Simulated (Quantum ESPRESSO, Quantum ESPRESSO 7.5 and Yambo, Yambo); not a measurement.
## Quasiparticle gap of BN (P6_3/mmc) in Yambo

Aim: the G0W0 gap of BN (P6_3/mmc) on PBE, step by step.

Main program and level: Quantum ESPRESSO 7.5 and Yambo 5.3.0; PBE and many-body steps on it, plane waves.

**What was measured.**

- Gap 5.98 eV: direct gap suggested from cathodoluminescence and absorption; cathodoluminescence and optical absorption; bulk crystal (high-quality single crystal, earlier work) (quoted in “Near band gap photoluminescence properties of hexagonal boron nitride”, 2008, arxiv:0804.2760).

## Step 1: The starting structure

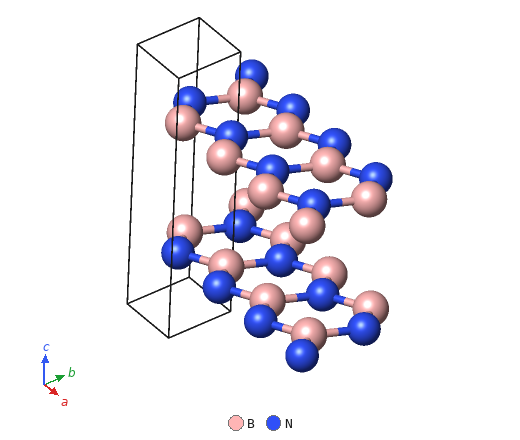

The cell as given, slightly off an axis (boron pink, nitrogen blue). 4×2×1 cells are drawn.

The cell and positions come from the Crystallography Open Database and are kept as given unless a step says otherwise.

## Step 2: Ground state

This step: Quantum ESPRESSO 7.5; DFT, PBE, plane waves, norm-conserving pseudopotentials.

The ground-state density comes first.

pw.in reads:

```
&control
  calculation = 'scf'
  prefix = 'x'
  outdir = 'o'
  pseudo_dir = 'pseudo'
/
&system
  ibrav = 0
  nat = 4
  ntyp = 2
  ecutwfc = 72.0
  nbnd = 14
  force_symmorphic = .true.
/
&electrons
  conv_thr = 1e-10
  electron_maxstep = 80
  mixing_beta = 0.5
/
ATOMIC_SPECIES
  B 10.81 B.upf
  N 14.007 N.upf
CELL_PARAMETERS angstrom
  2.5039900000 0.0000000000 0.0000000000
  -1.2519950000 2.1685189508 0.0000000000
  0.0000000000 0.0000000000 6.6612000000
ATOMIC_POSITIONS crystal
  B 0.3333333333 0.6666666667 0.2500000000
  B 0.6666666667 0.3333333333 0.7500000000
  N 0.3333333333 0.6666666667 0.7500000000
  N 0.6666666667 0.3333333333 0.2500000000
K_POINTS automatic
  9 9 4 0 0 0
```

Command:

```bash
$ OMP_NUM_THREADS=1 mpirun -n 8 pw.x -nk 8 -in pw.in > pw.out
```

What it wrote:

```text
Program PWSCF v.7.5 starts

     This program is part of the open-source Quantum ESPRESSO suite
     for quantum simulation of materials; please cite
         "P. Giannozzi et al., J. Phys.:Condens. Matter 21 395502 (2009);
         "P. Giannozzi et al., J. Phys.:Condens. Matter 29 465901 (2017);
         "P. Giannozzi et al., J. Chem. Phys. 152 154105 (2020);
     in publications or presentations arising from this work. More details at
     Message from routine setup:
     using ibrav=0 with symmetry is DISCOURAGED, use correct ibrav instead

     G-vector sticks info

     bravais-lattice index     =            0
     lattice parameter (alat)  =       4.7319  a.u.
     unit-cell volume          =     244.0871 (a.u.)^3
     number of atoms/cell      =            4
     number of atomic types    =            2
     number of electrons       =        16.00
     number of Kohn-Sham states=           14
     kinetic-energy cutoff     =      72.0000  Ry
     charge density cutoff     =     288.0000  Ry
     scf convergence threshold =      1.0E-10
     mixing beta               =       0.5000
     number of iterations used =            8  plain     mixing
     Exchange-correlation= PBE
                           (   1   4   3   4   0   0   0)

     celldm(1)=   4.731855  celldm(2)=   0.000000  celldm(3)=   0.000000
     celldm(4)=   0.000000  celldm(5)=   0.000000  celldm(6)=   0.000000

     crystal axes: (cart. coord. in units of alat)
               a(1) = (   1.000000   0.000000   0.000000 )
               a(2) = (  -0.500000   0.866025   0.000000 )
               a(3) = (   0.000000   0.000000   2.660234 )

     reciprocal axes: (cart. coord. in units 2 pi/alat)
               b(1) = (  1.000000  0.577350 -0.000000 )
               b(2) = (  0.000000  1.154701  0.000000 )
               b(3) = (  0.000000 -0.000000  0.375907 )
     Pseudo is Norm-conserving + core correction, Zval =  3.0
     Generated using ONCVPSP code by D. R. Hamann
     Using radial grid of 1534 points,  4 beta functions with:
     Pseudo is Norm-conserving + core correction, Zval =  5.0
     Generated using ONCVPSP code by D. R. Hamann
     Using radial grid of 1058 points,  4 beta functions with:
     B                 3.00    10.81000     B ( 1.00)
     N                 5.00    14.00700     N ( 1.00)

     12 Sym. Ops., with inversion, found

   Cartesian axes

     site n.     atom                  positions (alat units)
         1        B      tau(   1) = (  -0.0000000   0.5773503   0.6650586  )
         2        B      tau(   2) = (   0.5000000   0.2886751   1.9951757  )
         3        N      tau(   3) = (  -0.0000000   0.5773503   1.9951757  )
         4        N      tau(   4) = (   0.5000000   0.2886751   0.6650586  )

     number of k points=    43
                       cart. coord. in units 2pi/alat
        k(    1) = (   0.0000000   0.0000000   0.0000000), wk =   0.0061728
        k(    2) = (   0.0000000   0.0000000   0.0939767), wk =   0.0123457
        k(    3) = (   0.0000000   0.0000000  -0.1879534), wk =   0.0061728
        k(    4) = (   0.0000000   0.1283001   0.0000000), wk =   0.0370370
        k(    5) = (   0.0000000   0.1283001   0.0939767), wk =   0.0370370
        k(    6) = (   0.0000000   0.1283001  -0.1879534), wk =   0.0370370
        k(    7) = (   0.0000000   0.2566001   0.0000000), wk =   0.0370370
        k(    8) = (   0.0000000   0.2566001   0.0939767), wk =   0.0370370
        k(    9) = (   0.0000000   0.2566001  -0.1879534), wk =   0.0370370
        k(   10) = (   0.0000000   0.3849002   0.0000000), wk =   0.0370370
     [... 31 further rows ...]
        k(   42) = (  -0.1111111   0.4490502  -0.0939767), wk =   0.0740741
        k(   43) = (  -0.2222222   0.5132002  -0.0939767), wk =   0.0740741

     Dense  grid:    20149 G-vectors     FFT dimensions: (  25,  25,  72)

     Initial potential from superposition of free atoms

     starting charge      15.9995, renormalised to      16.0000
     Starting wfcs are   16 randomized atomic wfcs

     per-process dynamical memory:    18.8 Mb

     Self-consistent Calculation

     iteration #  1     ecut=    72.00 Ry     beta= 0.50

     total energy              =     -53.47371007 Ry
     estimated scf accuracy    <       0.74667578 Ry

     iteration #  2     ecut=    72.00 Ry     beta= 0.50

     total energy              =     -53.62334518 Ry
     estimated scf accuracy    <       0.06512519 Ry

     iteration #  3     ecut=    72.00 Ry     beta= 0.50

     total energy              =     -53.62851682 Ry
     estimated scf accuracy    <       0.00925189 Ry

     iteration #  4     ecut=    72.00 Ry     beta= 0.50

     total energy              =     -53.62947482 Ry
     estimated scf accuracy    <       0.00099412 Ry

     iteration #  5     ecut=    72.00 Ry     beta= 0.50

     total energy              =     -53.62971330 Ry
     estimated scf accuracy    <       0.00014695 Ry

     iteration #  6     ecut=    72.00 Ry     beta= 0.50

     total energy              =     -53.62973546 Ry
     estimated scf accuracy    <       0.00000102 Ry

     iteration #  7     ecut=    72.00 Ry     beta= 0.50

     total energy              =     -53.62973673 Ry
     estimated scf accuracy    <       0.00000030 Ry

     iteration #  8     ecut=    72.00 Ry     beta= 0.50

     total energy              =     -53.62973674 Ry
     estimated scf accuracy    <       0.00000003 Ry

     iteration #  9     ecut=    72.00 Ry     beta= 0.50

     total energy              =     -53.62973675 Ry
     estimated scf accuracy    <          2.0E-09 Ry

     iteration # 10     ecut=    72.00 Ry     beta= 0.50

     End of self-consistent calculation

          k = 0.0000 0.0000 0.0000 (  2481 PWs)   bands (ev):

   -13.0802 -12.7926  -1.4957   0.5918   3.3561   3.3561   3.3924   3.3924
     9.9733  14.9617  16.3422  16.3422  16.4627  16.4627

          k = 0.0000 0.0000 0.0940 (  2524 PWs)   bands (ev):

   -13.0403 -12.8371  -1.2409   0.2151   3.3613   3.3613   3.3866   3.3866
    10.6628  14.0819  16.3593  16.3593  16.4444  16.4445

          k = 0.0000 0.0000-0.1880 (  2518 PWs)   bands (ev):

   -12.9410 -12.9410  -0.5699  -0.5699   3.3740   3.3740   3.3740   3.3740
    12.3076  12.3076  16.4014  16.4014  16.4014  16.4015

          k = 0.0000 0.1283 0.0000 (  2523 PWs)   bands (ev):

     [... further k-points ...]

     highest occupied, lowest unoccupied level (ev):     4.6985    9.1282

!    total energy              =     -53.62973675 Ry
     estimated scf accuracy    <          5.9E-11 Ry

     The total energy is the sum of the following terms:
     one-electron contribution =     -16.17374292 Ry
     hartree contribution      =      16.48553329 Ry
     xc contribution           =     -17.34837313 Ry
     ewald contribution        =     -36.59315398 Ry

     convergence has been achieved in  10 iterations

     XML data file, charge density, pseudopotentials, collected wavefunctions

=------------------------------------------------------------------------------=
   JOB DONE.
=------------------------------------------------------------------------------=
```

Elapsed: 4 s, on 8 MPI ranks of Arm Neoverse V1, shared host; peak memory 0.41 GiB.

Numbers from this step:

```yaml
total_energy: -729.6697 eV
gap: 4.430 eV
k_of_the_valence_top: 0.3333, 0.3333, -0.5
k_of_the_conduction_bottom: 0.1111, 0.4444, 0
least_direct_gap: 4.670 eV
```

The gap is indirect, with the least direct gap 0.24 eV higher.

## Step 3: Bands along the symmetry lines

Levels along a band path, at the cheap level, show where the edges lie and whether the meshes to come will hold them.

pw.in reads:

```
&control
  calculation = 'bands'
  prefix = 'x'
  outdir = 'o'
  pseudo_dir = 'pseudo'
/
&system
  ibrav = 0
  nat = 4
  ntyp = 2
  ecutwfc = 72.0
  nbnd = 14
  force_symmorphic = .true.
/
&electrons
  conv_thr = 1e-9
  electron_maxstep = 80
  diago_full_acc = .true.
  diago_thr_init = 5e-6
/
ATOMIC_SPECIES
  B 10.81 B.upf
  N 14.007 N.upf
CELL_PARAMETERS angstrom
  2.5039900000 0.0000000000 0.0000000000
  -1.2519950000 2.1685189508 0.0000000000
  0.0000000000 0.0000000000 6.6612000000
ATOMIC_POSITIONS crystal
  B 0.3333333333 0.6666666667 0.2500000000
  B 0.6666666667 0.3333333333 0.7500000000
  N 0.3333333333 0.6666666667 0.7500000000
  N 0.6666666667 0.3333333333 0.2500000000
K_POINTS crystal
  75
  0.00000000 0.00000000 0.00000000 1
  0.06250000 0.00000000 0.00000000 1
  0.12500000 0.00000000 0.00000000 1
  0.18750000 0.00000000 0.00000000 1
  0.25000000 0.00000000 0.00000000 1
  0.31250000 0.00000000 0.00000000 1
  0.37500000 0.00000000 0.00000000 1
  0.43750000 0.00000000 0.00000000 1
  0.50000000 0.00000000 0.00000000 1
  0.47916667 0.04166667 0.00000000 1
  0.45833333 0.08333333 0.00000000 1
  0.43750000 0.12500000 0.00000000 1
  0.41666666 0.16666666 0.00000000 1
  0.39583333 0.20833333 0.00000000 1
  0.37500000 0.25000000 0.00000000 1
  0.35416666 0.29166666 0.00000000 1
  0.33333333 0.33333333 0.00000000 1
  0.29166666 0.29166666 0.00000000 1
  0.25000000 0.25000000 0.00000000 1
  0.20833333 0.20833333 0.00000000 1
  0.16666666 0.16666666 0.00000000 1
  0.12500000 0.12500000 0.00000000 1
  0.08333333 0.08333333 0.00000000 1
  0.04166667 0.04166667 0.00000000 1
  0.00000000 0.00000000 0.00000000 1
  0.00000000 0.00000000 0.06250000 1
  0.00000000 0.00000000 0.12500000 1
  0.00000000 0.00000000 0.18750000 1
  0.00000000 0.00000000 0.25000000 1
  0.00000000 0.00000000 0.31250000 1
  0.00000000 0.00000000 0.37500000 1
  0.00000000 0.00000000 0.43750000 1
  0.00000000 0.00000000 0.50000000 1
  0.06250000 0.00000000 0.50000000 1
  0.12500000 0.00000000 0.50000000 1
  0.18750000 0.00000000 0.50000000 1
  0.25000000 0.00000000 0.50000000 1
  0.31250000 0.00000000 0.50000000 1
  0.37500000 0.00000000 0.50000000 1
  0.43750000 0.00000000 0.50000000 1
  0.50000000 0.00000000 0.50000000 1
  0.47916667 0.04166667 0.50000000 1
  0.45833333 0.08333333 0.50000000 1
  0.43750000 0.12500000 0.50000000 1
  0.41666666 0.16666666 0.50000000 1
  0.39583333 0.20833333 0.50000000 1
  0.37500000 0.25000000 0.50000000 1
  0.35416666 0.29166666 0.50000000 1
  0.33333333 0.33333333 0.50000000 1
  0.29166666 0.29166666 0.50000000 1
  0.25000000 0.25000000 0.50000000 1
  0.20833333 0.20833333 0.50000000 1
  0.16666666 0.16666666 0.50000000 1
  0.12500000 0.12500000 0.50000000 1
  0.08333333 0.08333333 0.50000000 1
  0.04166667 0.04166667 0.50000000 1
  0.00000000 0.00000000 0.50000000 1
  0.50000000 0.00000000 0.50000000 1
  0.50000000 0.00000000 0.43750000 1
  0.50000000 0.00000000 0.37500000 1
  0.50000000 0.00000000 0.31250000 1
  0.50000000 0.00000000 0.25000000 1
  0.50000000 0.00000000 0.18750000 1
  0.50000000 0.00000000 0.12500000 1
  0.50000000 0.00000000 0.06250000 1
  0.50000000 -0.00000000 0.00000000 1
  0.33333333 0.33333333 0.50000000 1
  0.33333333 0.33333333 0.43750000 1
  0.33333333 0.33333333 0.37500000 1
  0.33333333 0.33333333 0.31250000 1
  0.33333333 0.33333333 0.25000000 1
  0.33333333 0.33333333 0.18750000 1
  0.33333333 0.33333333 0.12500000 1
  0.33333333 0.33333333 0.06250000 1
  0.33333333 0.33333333 0.00000000 1
```

What it wrote:

```text
[banner, memory and clock lines left out]
Program PWSCF v.7.5 starts

     Atomic positions and unit cell read from directory:
     o/x.save/

     Message from routine setup:
     using ibrav=0 with symmetry is DISCOURAGED, use correct ibrav instead

     G-vector sticks info

     bravais-lattice index     =            0
     lattice parameter (alat)  =       4.7319  a.u.
     unit-cell volume          =     244.0871 (a.u.)^3
     number of atoms/cell      =            4
     number of atomic types    =            2
     number of electrons       =        16.00
     number of Kohn-Sham states=           14
     kinetic-energy cutoff     =      72.0000  Ry
     charge density cutoff     =     288.0000  Ry
     Exchange-correlation= PBE
                           (   1   4   3   4   0   0   0)

     celldm(1)=   4.731855  celldm(2)=   0.000000  celldm(3)=   0.000000
     celldm(4)=   0.000000  celldm(5)=   0.000000  celldm(6)=   0.000000

     crystal axes: (cart. coord. in units of alat)
               a(1) = (   1.000000   0.000000   0.000000 )
               a(2) = (  -0.500000   0.866025   0.000000 )
               a(3) = (   0.000000   0.000000   2.660234 )

     reciprocal axes: (cart. coord. in units 2 pi/alat)
               b(1) = (  1.000000  0.577350 -0.000000 )
               b(2) = (  0.000000  1.154701  0.000000 )
               b(3) = (  0.000000 -0.000000  0.375907 )
     Pseudo is Norm-conserving + core correction, Zval =  3.0
     Generated using ONCVPSP code by D. R. Hamann
     Using radial grid of 1534 points,  4 beta functions with:
     Pseudo is Norm-conserving + core correction, Zval =  5.0
     Generated using ONCVPSP code by D. R. Hamann
     Using radial grid of 1058 points,  4 beta functions with:
     B                 3.00    10.81000     B ( 1.00)
     N                 5.00    14.00700     N ( 1.00)

     12 Sym. Ops., with inversion, found

   Cartesian axes

     site n.     atom                  positions (alat units)
         1        B      tau(   1) = (  -0.0000000   0.5773503   0.6650586  )
         2        B      tau(   2) = (   0.5000000   0.2886751   1.9951757  )
         3        N      tau(   3) = (  -0.0000000   0.5773503   1.9951757  )
         4        N      tau(   4) = (   0.5000000   0.2886751   0.6650586  )

     number of k points=    75
                       cart. coord. in units 2pi/alat
        k(    1) = (   0.0000000   0.0000000   0.0000000), wk =   0.0266667
        k(    2) = (   0.0625000   0.0360844   0.0000000), wk =   0.0266667
        k(    3) = (   0.1250000   0.0721688   0.0000000), wk =   0.0266667
[...]
[... 63 further rows ...]
        k(   74) = (   0.3333333   0.5773503   0.0234942), wk =   0.0266667
        k(   75) = (   0.3333333   0.5773503   0.0000000), wk =   0.0266667

     Dense  grid:    20149 G-vectors     FFT dimensions: (  25,  25,  72)

     The potential is recalculated from file :
     o/x.save/charge-density

     Starting wfcs are   16 randomized atomic wfcs

     Band Structure Calculation

     End of band structure calculation

          k = 0.0000 0.0000 0.0000 (  2481 PWs)   bands (ev):

   -13.0802 -12.7926  -1.4957   0.5918   3.3561   3.3561   3.3924   3.3924
     9.9733  14.9618  16.3422  16.3422  16.4627  16.4627

          k = 0.0625 0.0361 0.0000 (  2519 PWs)   bands (ev):

   -13.0036 -12.7186  -1.3905   0.6865   3.0366   3.0691   3.2054   3.2439
    10.1152  14.9141  16.2533  16.3966  16.6798  16.7987

          k = 0.1250 0.0722 0.0000 (  2529 PWs)   bands (ev):

   -12.7761 -12.4986  -1.0768   0.9673   2.1702   2.2024   2.8064   2.8503
    10.5043  14.7325  15.9849  16.3391  16.6136  17.6349

[...]
k = 0.3333 0.5774 0.0235 (  2508 PWs)   bands (ev):

    -9.2625  -9.2625  -3.2826  -3.1299  -2.4508  -2.4508   4.6246   4.6246
     9.5677   9.5677  15.5782  17.9656  17.9656  18.7516

          k = 0.3333 0.5774 0.0000 (  2508 PWs)   bands (ev):

    -9.2625  -9.2625  -3.2840  -3.1283  -2.4506  -2.4506   4.6218   4.6218
     9.5757   9.5757  15.5581  17.9432  17.9432  18.8159

     XML data file, pseudopotentials, collected wavefunctions
```

It took 2.9 s on 8 MPI ranks; peak memory 0.37 GiB; 23 s of CPU time.

This step gave:

```yaml
gap: 4.291 eV
k_of_the_valence_top: 0.3542, 0.2917, 0
k_of_the_conduction_bottom: 0.5, 0, 0
least_direct_gap: 4.670 eV
```

The gap is 4.291 eV, −0.138 eV from the run before at this level.

Electronic bands along the path, in eV, zero at the top of the highest filled band; v1 is the highest filled band, c1 the lowest empty one:

| point | v4 | v3 | v2 | v1 | c1 | c2 | c3 | c4 |
| --- | --- | --- | --- | --- | --- | --- | --- | --- |
| Γ | -1.37 | -1.37 | -1.33 | -1.33 | 5.25 | 10.24 | 11.62 | 11.62 |
| M | -4.19 | -4.12 | -1.45 | -0.46 | 4.29 | 5.64 | 9.58 | 10.03 |
| K | -7.17 | -7.17 | -0.10 | -0.10 | 4.85 | 4.85 | 10.84 | 13.22 |
| Γ | -1.37 | -1.37 | -1.33 | -1.33 | 5.25 | 10.24 | 11.62 | 11.62 |
| A | -1.35 | -1.35 | -1.35 | -1.35 | 7.59 | 7.59 | 11.68 | 11.68 |
| L | -4.16 | -4.16 | -0.94 | -0.94 | 4.75 | 4.75 | 9.98 | 9.98 |
| H | -7.18 | -7.18 | -0.02 | -0.02 | 4.65 | 4.65 | 12.05 | 12.05 |
| A | -1.35 | -1.35 | -1.35 | -1.35 | 7.59 | 7.59 | 11.68 | 11.68 |
| jump to L | -4.16 | -4.16 | -0.94 | -0.94 | 4.75 | 4.75 | 9.98 | 9.98 |
| M | -4.19 | -4.12 | -1.45 | -0.46 | 4.29 | 5.64 | 9.58 | 10.03 |
| jump to H | -7.18 | -7.18 | -0.02 | -0.02 | 4.65 | 4.65 | 12.05 | 12.05 |
| K | -7.17 | -7.17 | -0.10 | -0.10 | 4.85 | 4.85 | 10.84 | 13.22 |

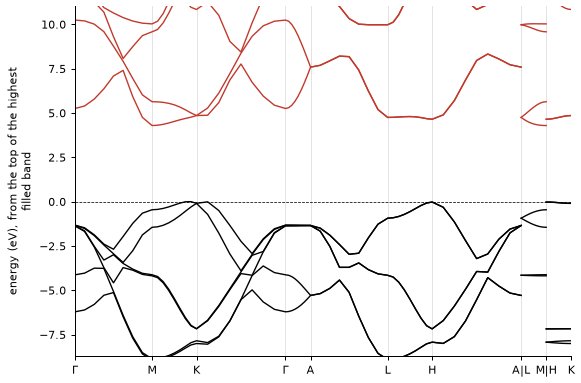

Electronic bands along the path; lines of filled and empty bands in two colours.

(Continued in part 2 of 3.)

[Paths, hosts, dates, memory and timing lines, banners, echoed tables and standing remarks are left out of the program output.]

[Logs are printed without paths, hosts, clocks, repeated set-up lines and the standing remarks that a program may print on its own settings, such as how far it seeks lower states.]

[Runs of the session that timed out or met a known fault of the program may be left out.]

[Hosts, paths, dates, database ids (printed as entryN), source tags and the programs' standing remarks are cut or masked in the printed files.]
